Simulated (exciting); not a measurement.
# SiO2 (Stishovite): the Si K edge from the Bethe–Salpeter equation, part 2 of 3

How far do the exchange and direct terms reshape the Si K edge of SiO2 (Stishovite)?

exciting sodium; X-ray absorption, core-level Bethe-Salpeter equation, exchange and statically screened direct term, Tamm-Dancoff, all-electron LAPW+lo PBEsol.

So far. Step 3 (A richer basis for the empty states): Against the first ground state the total energy moves by -7 meV an atom and the gap by 0.00 eV.

## 4. Screening, kernels and BSE for Si atom 1

The absorber has 4 O at 1.76 Å and 2 O at 1.81 Å (octahedral, site symmetry mmm).

Contents of input.xml:

```
<input>
  <title>SiO2</title>
  <structure speciespath="." autormt="false" epslat="1.0e-5">
    <crystal>
      <basevect>7.8939529390 0.0000000000 0.0000000000</basevect>
      <basevect>0.0000000000 7.8939529390 0.0000000000</basevect>
      <basevect>0.0000000000 0.0000000000 5.0364980664</basevect>
    </crystal>
    <species speciesfile="Si.xml" rmt="1.868">
      <atom coord="0.5000000000 0.5000000000 0.5000000000"/>
      <atom coord="0.0000000000 0.0000000000 0.0000000000"/>
    </species>
    <species speciesfile="O.xml" rmt="1.354">
      <atom coord="0.8059000000 0.1941000000 0.5000000000"/>
      <atom coord="0.6941000000 0.6941000000 0.0000000000"/>
      <atom coord="0.1941000000 0.8059000000 0.5000000000"/>
      <atom coord="0.3059000000 0.3059000000 0.0000000000"/>
    </species>
  </structure>
  <groundstate do="skip" xctype="GGA_PBE_SOL" ngridk="4 4 6" rgkmax="7" gmaxvr="14" nempty="8" swidth="0.001" maxscl="100" epsengy="1e-5"/>
  <xs xstype="BSE" ngridk="3 3 5" ngridq="3 3 5" vkloff="0.097 0.273 0.493" rgkmax="7" nempty="22" gqmax="3" lmaxapwwf="5" lmaxemat="2" broad="0.01654" tevout="true">
    <energywindow intv="65.070 66.687" points="439"/>
    <screening screentype="full" nempty="40"/>
    <BSE xas="true" xasspecies="1" xasatom="1" xasedge="K" bsetype="singlet" nstlxas="1 18"/>
    <qpointset>
      <qpoint>0 0 0</qpoint>
    </qpointset>
    <plan>
      <doonly task="xsgeneigvec"/>
      <doonly task="writepmatxs"/>
      <doonly task="scrgeneigvec"/>
      <doonly task="scrwritepmat"/>
      <doonly task="screen"/>
      <doonly task="scrcoulint"/>
      <doonly task="exccoulint"/>
    </plan>
  </xs>
</input>
```

Contents of input.xml for the last start (plan only):

```
  <plan>
    <doonly task="bse"/>
  </plan>
```

Launch:

```console
OMP_NUM_THREADS=1 mpirun -n 4 exciting
OMP_NUM_THREADS=4 exciting
```

Numbers of over 12 decimals in the logs are rounded to 6 here.

The program printed:

```text
| EXCITING SODIUM started for task xsgeneigvec ( 301)                          =
One-shot GS runs for BSE calculations
One-shot GS runs for k+qmt/2 grids
Info(xsgeneigvec): Generating eigenvectors for Q-point      1
Info(xsgeneigvec): Generation of eigenvectors finished
| EXCITING SODIUM started for task writepmatxs ( 320)                          =
Info(writepmatxs): Momentum matrix elements finished
| EXCITING SODIUM started for task scrgeneigvec ( 401)                         =
One-shot GS runs for BSE calculations
One-shot GS runs for k+qmt/2 grids
Info(xsgeneigvec): Generating eigenvectors for Q-point      1
Using screening GS parameters.
Info(xsgeneigvec): Generation of eigenvectors finished
| EXCITING SODIUM started for task scrwritepmat ( 420)                         =
Info(writepmatxs): Momentum matrix elements finished
Info(scrwritepmat): Momentum matrix elements for screening finished
| EXCITING SODIUM started for task screen ( 430)                               =
Info(screenlauncher): Calculating screening for unshifted q-grid.
Info(screenlauncher): Number of q points:       9
Info(screenlauncher): lowest (partially)  unoccupied state:     17
Info(screenlauncher): highest (partially) occupied state  :     16
Info(screenlauncher): number of occupied states considered:   16
Info(screenlauncher): number of unoccupied states considered:   41
Info(screenlauncher): Starting loop over q-points
Info(screenlauncher): Screening for unshifted q-grid finished
Info(screenlauncher): Screening finished
| EXCITING SODIUM started for task scrcoulint ( 440)                           =
Info(scrcoulintlauncher): Setting up screened Coulomb interaction matrix W.
Info(scrcoulintlauncher): Using momentum transfer vectors from list :   1 to  1
Info(scrcoulintlauncher): Calculating screened Coulomb interaction matrix W
Info(scrcoulintlauncher): Momentum transfer list index: iqmt=  1
Info(scrcoulintlauncher): Momentum transfer: vqmtl=   0.000   0.000   0.000
Info(scrcoulintlauncher): Calculating RR block of W
Info(scrcoulint): Inspecting occupations...
Info(setranges_modxs): Number of non-reduced k-points:       45
Info(setranges_modxs): Number of states considered:       39
Info(setranges_modxs): Number of (partially) occupied states:       10
Info(setranges_modxs): Highest (partially) occupied states:       16
Info(setranges_modxs): Number of (partially) unoccupied states:       23
Info(setranges_modxs): Lowest (partially) unoccupied states:       17
Info(scrcoulint): Selecting transitions...
Info(select_transitions): Inspecting transitions in the  band interval:
  lowest occupied state:   1
  highest occupied state:   2
  lowest unoccupied state:  17
  highest unoccupied state:  34
  Opening gap with a scissor of:      0.000/H      0.000/eV
Info(select_transitions): Number of participating transitions:    1620
Info(scrcoulint): Size of file SCCLI will be about     0.019988 GB
Info(scrcoulint): Using q-grid
Info(scrcoulint): Number of reduced q-points:      9
Info(scrcoulint): Number of non-reduced q-points:     45
Info(scrcoulint): Calculating W(G1,G2,qr) fourier coefficients
Info(scrcoulint): Calculating W matrix elements
Info(scrcoulintlauncher): Screened coulomb interaction finished for iqmt=   1
| EXCITING SODIUM started for task exccoulint ( 441)                           =
Info(exccoulintlauncher): Setting up exchange interaction matrix V.
Info(exccoulintlauncher): Using momentum transfer vectors from list :   1 to  1
Info(exccoulintlauncher):Calculating exchange interaction matrix V
Info(exccoulintlauncher): Momentum transfer list index: iqmt=  1
Info(exccoulintlauncher): Momentum transfer: vqmtl=   0.000   0.000   0.000
Info(exccoulintlauncher): Calculating RR block of V
Info(exccoulint): Inspecting occupations...
Info(setranges_modxs): Number of non-reduced k-points:       45
Info(setranges_modxs): Number of states considered:       39
Info(setranges_modxs): Number of (partially) occupied states:       10
Info(setranges_modxs): Highest (partially) occupied states:       16
Info(setranges_modxs): Number of (partially) unoccupied states:       23
Info(setranges_modxs): Lowest (partially) unoccupied states:       17
Info(exccoulint): Selecting transitions...
Info(select_transitions): Inspecting transitions in the  band interval:
  lowest occupied state:   1
  highest occupied state:   2
  lowest unoccupied state:  17
  highest unoccupied state:  34
  Opening gap with a scissor of:      0.000/H      0.000/eV
Info(select_transitions): Number of participating transitions:    1620
Info(exccoulint): Size of file EXCLI will be about     0.019988 GB
Info(exccoulint): Generating plane wave matrix elements for momentum transfer iqmt=   1
  Timing (in seconds)	   :     204.625
Info(exccoulint): Generating V matrix elements
Info(exccoulint): Zeroing Coulomb potential at G+qmt index:  1
Info(exccoulintlauncher): Exchange interaction finished for iqmt=   1
| EXCITING SODIUM started for task bse ( 445)                                  =
Info(bselauncher): Init time:    0.467296
Info(bselauncher): Setting up and diagonalizing BSE Hamiltonian.
Info(bselauncher): Using momentum transfer vectors from list :   1 to  1
Info(bselauncher): Distributing qmt-points over   1 processes.
Info(bselauncher): BSE type: singlet
Info(bselauncher): Momentum transfer list index: iqmt=  1
Info(bselauncher): Momentum transfer: vqmtl=   0.000   0.000   0.000
Info(bse): Inspecting occupations...
Info(setranges_modxs): Number of non-reduced k-points:       45
Info(setranges_modxs): Number of states considered:       39
Info(setranges_modxs): Number of (partially) occupied states:       10
Info(setranges_modxs): Highest (partially) occupied states:       16
Info(setranges_modxs): Number of (partially) unoccupied states:       23
Info(setranges_modxs): Lowest (partially) unoccupied states:       17
Info(select_transitions): Inspecting transitions in the  band interval:
  lowest occupied state:   1
  highest occupied state:   2
  lowest unoccupied state:  17
  highest unoccupied state:  34
  Opening gap with a scissor of:      0.000/H      0.000/eV
Info(select_transitions): Number of participating transitions:    1620
Info(bse): Selecting transitions...
Info(bse):bsegap (eV):  1783.267081
Info(bse): Assembling BSE matrix
  RR/RA blocks of global BSE-Hamiltonian:
  Size of the Hamiltonian:    1620
  Number of k-points:      45
  Distributing matrix to   1 processes
  Local matrix shape   1620 x  1620
Info(bse): max local RAM needed for BSE matrices ~     0.039107 GB
Info(setup_bse_block): Setting up RR part of hamiltonian
Info(setup_bse_block): Singlet spin state
Info(bse): Diagonalizing RR Hamiltonian (TDA)
Info(bse): Invoking Lapack routine ZHEEVR
      1620 eigen solutions found in the interval:
         i1=       1 i2=    1620
Info(bse): Writing excition energies and oscillator strengths to text file.
Info(makespectrum_dist): Making spectrum using formula for coupling with time reversed AR basis.
Info(makespectrum_dist): Using formalism for vanishing momentum transfer.
Info(writederived): Writing quantities derived from the macroscopic dielectric function.
Info(bselauncher): Spectrum finished for iqmt=  1
Info(bselauncher): All done for BSE type singlet
```

Run time: 10 min. Hardware: 4 MPI ranks of Intel Xeon Platinum 8259CL at 2.50GHz (Skylake/Cascade Lake), shared host.

Wall time by task: xsgeneigvec 19 s, writepmatxs 12 s, scrgeneigvec 19 s, scrwritepmat 8.2 s, screen 2.5 min, scrcoulint 3.1 min, exccoulint 3.5 min, bse 4 s.

The Si K spectrum of Si atom 1 (energy from the Kohn–Sham onset, core level to the lowest empty state found on the meshes used, 1782.66 eV; the ground-state mesh sets it, and the shifted mesh has its lowest transition 0.61 eV above it; Im ε scaled to the maximum of the singlet run; cut below the end of the band set):

```csv
E (eV),isotropic,ε ⊥ c,ε ∥ c
-3.0,0.03,0.03,0.02
-2.0,0.05,0.06,0.03
-1.0,0.13,0.16,0.08
0.0,0.77,0.94,0.44
1.0,0.48,0.53,0.38
2.0,0.30,0.23,0.44
3.0,0.24,0.17,0.39
4.0,0.19,0.16,0.25
5.0,0.15,0.12,0.21
6.0,0.14,0.13,0.17
7.0,0.10,0.08,0.13
8.0,0.07,0.07,0.08
9.0,0.06,0.05,0.07
10.0,0.05,0.04,0.07
11.0,0.06,0.05,0.08
12.0,0.05,0.05,0.06
13.0,0.04,0.04,0.04
```

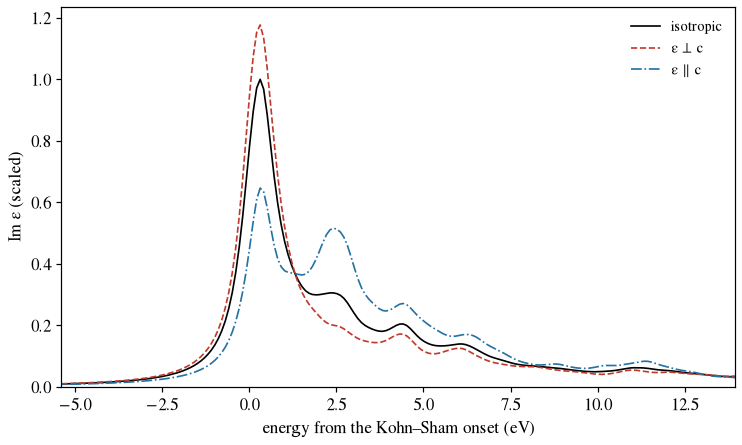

The Si K edge of Si atom 1.

Maxima (height): 0.3 eV (1.00) and 4.4 eV (0.20).

The Hamiltonian has 1620 rows. The lowest groups of eigenvalues and the brightest ones, on the scale above (the program counts from the shifted mesh's onset, 0.61 eV higher). Core spinors bring spin-forbidden partners, so dark means forbidden by spin or by symmetry, and the shifted mesh splits states that symmetry would keep together:

```csv
energy (eV),states within 10 meV,relative strength
-3.215,2,dark
-0.196,2,0.02
-0.134,2,0.017
0.062,2,0.64
0.311,2,0.41
0.342,2,1.00
0.409,2,0.19
0.709,2,0.12
0.863,4,0.075
2.419,2,0.067
```

## 5. Independent particles

Changes to input.xml since step 4:

```diff
@@ -23,3 +23,3 @@
     <screening screentype="full" nempty="40"/>
-    <BSE xas="true" xasspecies="1" xasatom="1" xasedge="K" bsetype="singlet" nstlxas="1 18"/>
+    <BSE xas="true" xasspecies="1" xasatom="1" xasedge="K" bsetype="IP" nstlxas="1 18"/>
     <qpointset>
@@ -28,9 +28,3 @@
     <plan>
-      <doonly task="xsgeneigvec"/>
-      <doonly task="writepmatxs"/>
-      <doonly task="scrgeneigvec"/>
-      <doonly task="scrwritepmat"/>
-      <doonly task="screen"/>
-      <doonly task="scrcoulint"/>
-      <doonly task="exccoulint"/>
+      <doonly task="bse"/>
     </plan>
```

Launch:

```console
OMP_NUM_THREADS=4 exciting
```

The program printed:

```text
| EXCITING SODIUM started for task bse ( 445)                                  =
Info(bselauncher): Init time:    0.551237
Info(bselauncher): Setting up and diagonalizing BSE Hamiltonian.
Info(bselauncher): Using momentum transfer vectors from list :   1 to  1
Info(bselauncher): Distributing qmt-points over   1 processes.
Info(bselauncher): BSE type: IP
Info(bselauncher): Momentum transfer list index: iqmt=  1
Info(bselauncher): Momentum transfer: vqmtl=   0.000   0.000   0.000
Info(bse): Inspecting occupations...
Info(setranges_modxs): Number of non-reduced k-points:       45
[...]
highest unoccupied state:  34
  Opening gap with a scissor of:      0.000/H      0.000/eV
Info(select_transitions): Number of participating transitions:    1620
Info(bse): Selecting transitions...
Info(bse):bsegap (eV):  1783.267081
Info(bse): IP requested, nothing much to do
Info(bse): Writing excition energies and oscillator strengths to text file.
Info(makespectrum_dist): Making spectrum using formula for coupling with time reversed AR basis.
Info(makespectrum_dist): Using formalism for vanishing momentum transfer.
Info(writederived): Writing quantities derived from the macroscopic dielectric function.
Info(bselauncher): Spectrum finished for iqmt=  1
Info(bselauncher): All done for BSE type IP
```

Run time: 1.5 s. Hardware: 4 threads.

Maxima (height): 4.7 eV (0.24), 6.1 eV (0.32), 8.2 eV (0.36) and 13.0 eV (0.16). Against the singlet run the r.m.s. difference is 103 %. Moving the earlier curve by +5.9 eV leaves 56 %. The highest maximum lies at 8.2 eV (0.36), against 0.3 eV (1.00).

## 6. Exchange alone

Changes to input.xml since step 5:

```diff
@@ -23,3 +23,3 @@
     <screening screentype="full" nempty="40"/>
-    <BSE xas="true" xasspecies="1" xasatom="1" xasedge="K" bsetype="IP" nstlxas="1 18"/>
+    <BSE xas="true" xasspecies="1" xasatom="1" xasedge="K" bsetype="RPA" nstlxas="1 18"/>
     <qpointset>
```

Launch:

```console
OMP_NUM_THREADS=4 exciting
```

The program printed:

```text
| EXCITING SODIUM started for task bse ( 445)                                  =
Info(bselauncher): Init time:    0.474846
Info(bselauncher): Setting up and diagonalizing BSE Hamiltonian.
Info(bselauncher): Using momentum transfer vectors from list :   1 to  1
Info(bselauncher): Distributing qmt-points over   1 processes.
Info(bselauncher): BSE type: RPA
Info(bselauncher): Momentum transfer list index: iqmt=  1
Info(bselauncher): Momentum transfer: vqmtl=   0.000   0.000   0.000
Info(bse): Inspecting occupations...
Info(setranges_modxs): Number of non-reduced k-points:       45
[...]
Info(setup_bse_block): Setting up RR part of hamiltonian
Info(setup_bse_block): Using RPA approximation
Info(bse): Diagonalizing RR Hamiltonian (TDA)
Info(bse): Invoking Lapack routine ZHEEVR
      1620 eigen solutions found in the interval:
         i1=       1 i2=    1620
Info(bse): Writing excition energies and oscillator strengths to text file.
Info(makespectrum_dist): Making spectrum using formula for coupling with time reversed AR basis.
Info(makespectrum_dist): Using formalism for vanishing momentum transfer.
Info(writederived): Writing quantities derived from the macroscopic dielectric function.
Info(bselauncher): Spectrum finished for iqmt=  1
Info(bselauncher): All done for BSE type RPA
```

Elapsed: 6 s, on 4 threads.

Maxima (height): 4.7 eV (0.24), 6.2 eV (0.32), 8.2 eV (0.36) and 13.0 eV (0.16). The spectrum is that of the independent-particle run within 1 %.

## 7. Direct term alone

Changes to input.xml since step 6:

```diff
@@ -23,3 +23,3 @@
     <screening screentype="full" nempty="40"/>
-    <BSE xas="true" xasspecies="1" xasatom="1" xasedge="K" bsetype="RPA" nstlxas="1 18"/>
+    <BSE xas="true" xasspecies="1" xasatom="1" xasedge="K" bsetype="triplet" nstlxas="1 18"/>
     <qpointset>
```

Launch:

```console
OMP_NUM_THREADS=4 exciting
```

The program printed:

```text
| EXCITING SODIUM started for task bse ( 445)                                  =
Info(bselauncher): Init time:    0.485308
Info(bselauncher): Setting up and diagonalizing BSE Hamiltonian.
Info(bselauncher): Using momentum transfer vectors from list :   1 to  1
Info(bselauncher): Distributing qmt-points over   1 processes.
Info(bselauncher): BSE type: triplet
Info(bselauncher): Momentum transfer list index: iqmt=  1
Info(bselauncher): Momentum transfer: vqmtl=   0.000   0.000   0.000
Info(bse): Inspecting occupations...
[...]
Info(setup_bse_block): Setting up RR part of hamiltonian
Info(setup_bse_block): Triplet spin state
Info(bse): Diagonalizing RR Hamiltonian (TDA)
Info(bse): Invoking Lapack routine ZHEEVR
      1620 eigen solutions found in the interval:
         i1=       1 i2=    1620
Info(bse): Writing excition energies and oscillator strengths to text file.
Info(makespectrum_dist): Making spectrum using formula for coupling with time reversed AR basis.
Info(makespectrum_dist): Using formalism for vanishing momentum transfer.
Info(writederived): Writing quantities derived from the macroscopic dielectric function.
Info(bselauncher): Spectrum finished for iqmt=  1
Info(bselauncher): All done for BSE type triplet
```

Wall time 6 s (4 threads).

Maxima (height): 0.3 eV (1.00) and 4.4 eV (0.20). The spectrum is that of the singlet run within 1 %.

## 8. Local-field cutoff

Changed against the first singlet run: cutoff of the kernels (bohr⁻¹) from 3 to 1.5.

Changes to input.xml since step 7:

```diff
@@ -20,6 +20,6 @@
   <groundstate do="skip" xctype="GGA_PBE_SOL" ngridk="4 4 6" rgkmax="7" gmaxvr="14" nempty="8" swidth="0.001" maxscl="100" epsengy="1e-5"/>
-  <xs xstype="BSE" ngridk="3 3 5" ngridq="3 3 5" vkloff="0.097 0.273 0.493" rgkmax="7" nempty="22" gqmax="3" lmaxapwwf="5" lmaxemat="2" broad="0.01654" tevout="true">
+  <xs xstype="BSE" ngridk="3 3 5" ngridq="3 3 5" vkloff="0.097 0.273 0.493" rgkmax="7" nempty="22" gqmax="1.5" lmaxapwwf="5" lmaxemat="2" broad="0.01654" tevout="true">
     <energywindow intv="65.070 66.687" points="439"/>
     <screening screentype="full" nempty="40"/>
-    <BSE xas="true" xasspecies="1" xasatom="1" xasedge="K" bsetype="triplet" nstlxas="1 18"/>
+    <BSE xas="true" xasspecies="1" xasatom="1" xasedge="K" bsetype="singlet" nstlxas="1 18"/>
     <qpointset>
@@ -28,3 +28,6 @@
     <plan>
-      <doonly task="bse"/>
+      <doonly task="xsgeneigvec"/>
+      <doonly task="screen"/>
+      <doonly task="scrcoulint"/>
+      <doonly task="exccoulint"/>
     </plan>
```

Contents of input.xml for the last start (plan only):

```
  <plan>
    <doonly task="bse"/>
  </plan>
```

Launch:

```console
OMP_NUM_THREADS=1 mpirun -n 4 exciting
OMP_NUM_THREADS=4 exciting
```

The program printed:

```text
| EXCITING SODIUM started for task xsgeneigvec ( 301)                          =
One-shot GS runs for BSE calculations
One-shot GS runs for k+qmt/2 grids
Info(xsgeneigvec): Generating eigenvectors for Q-point      1
Info(xsgeneigvec): Generation of eigenvectors finished
| EXCITING SODIUM started for task screen ( 430)                               =
Info(screenlauncher): Calculating screening for unshifted q-grid.
Info(screenlauncher): Number of q points:       9
Info(screenlauncher): lowest (partially)  unoccupied state:     17
[...]
Info(setup_bse_block): Setting up RR part of hamiltonian
Info(setup_bse_block): Singlet spin state
Info(bse): Diagonalizing RR Hamiltonian (TDA)
Info(bse): Invoking Lapack routine ZHEEVR
      1620 eigen solutions found in the interval:
         i1=       1 i2=    1620
Info(bse): Writing excition energies and oscillator strengths to text file.
Info(makespectrum_dist): Making spectrum using formula for coupling with time reversed AR basis.
Info(makespectrum_dist): Using formalism for vanishing momentum transfer.
Info(writederived): Writing quantities derived from the macroscopic dielectric function.
Info(bselauncher): Spectrum finished for iqmt=  1
Info(bselauncher): All done for BSE type singlet
```

Wall time 3.9 min (4 MPI ranks).

These settings are cheaper. Against the singlet run the r.m.s. difference is 32 %. Moving the earlier curve by +0.3 eV leaves 13 %. The highest maximum lies at 0.6 eV (0.83), against 0.3 eV (1.00). The first bright state moves from 0.06 to 0.26 eV. The kernels miss the short-range part of the Coulomb interaction, its components above their cutoff.

```
E (eV)  first run  this run
  -3.0       0.03      0.02
  -2.0       0.05      0.03
  -1.0       0.13      0.08
   0.0       0.77      0.39
   1.0       0.48      0.62
   2.0       0.30      0.31
   3.0       0.24      0.29
   4.0       0.19      0.20
   5.0       0.15      0.19
   6.0       0.14      0.17
   7.0       0.10      0.12
   8.0       0.07      0.09
   9.0       0.06      0.07
  10.0       0.05      0.06
  11.0       0.06      0.07
  12.0       0.05      0.07
  13.0       0.04      0.05
```

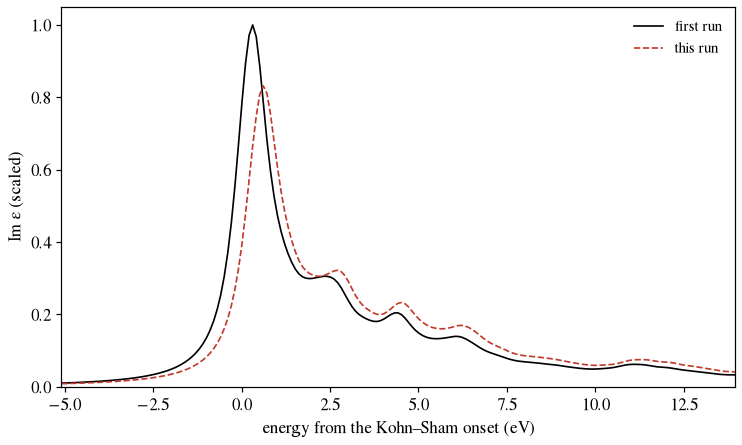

This run beside the first singlet run.

(Continued in part 3 of 3.)

[Banner, clock and machine lines of the logs are left out without a mark of their own.]

[Logs are printed without paths, hosts, clocks, repeated set-up lines and the standing remarks that a program may print on its own settings, such as how far it seeks lower states.]

[Hosts, paths, dates, database ids (printed as entryN), source tags and the programs' standing remarks are cut or masked in the printed files.]
